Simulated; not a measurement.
# Where InP has its plasmon

InP, cubic, space group F4̄3m (No. 216), a = 5.861 Å. The program computed the response with r²SCAN, from independent transitions between the bands, on a mesh of 8 × 8 × 8 k-points, with Gaussian lines of 0.17 eV full width, widened afterwards by a Gaussian of 0.60 eV.

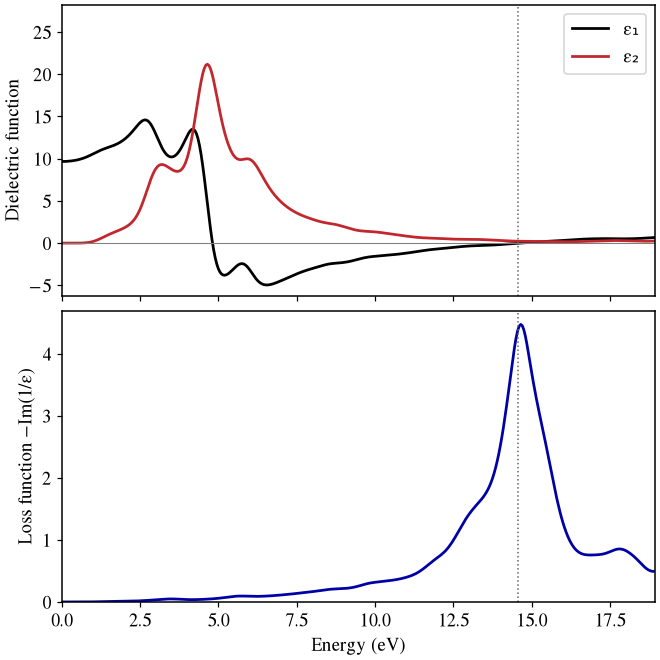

Of all losses up to 19 eV, where the spectrum ends, a fast electron suffers those of about 14.7 eV most readily: there the loss function peaks. Close by, at 14.6 eV (dotted), ε₁ rises through zero while ε₂ has fallen to 0.23: the mark of a plasmon.

The loss is that of the limit of small momentum transfer. Local fields are left out. Spin–orbit coupling, sizeable for In, isn't included.

Measured cost: 10 s on 4 threads of Arm Neoverse V1, shared host (SCF and optical response, r2SCAN, InP, 2 atoms, k-mesh 7×7×7, cutoff 500 eV, dense mesh 8×8×8).
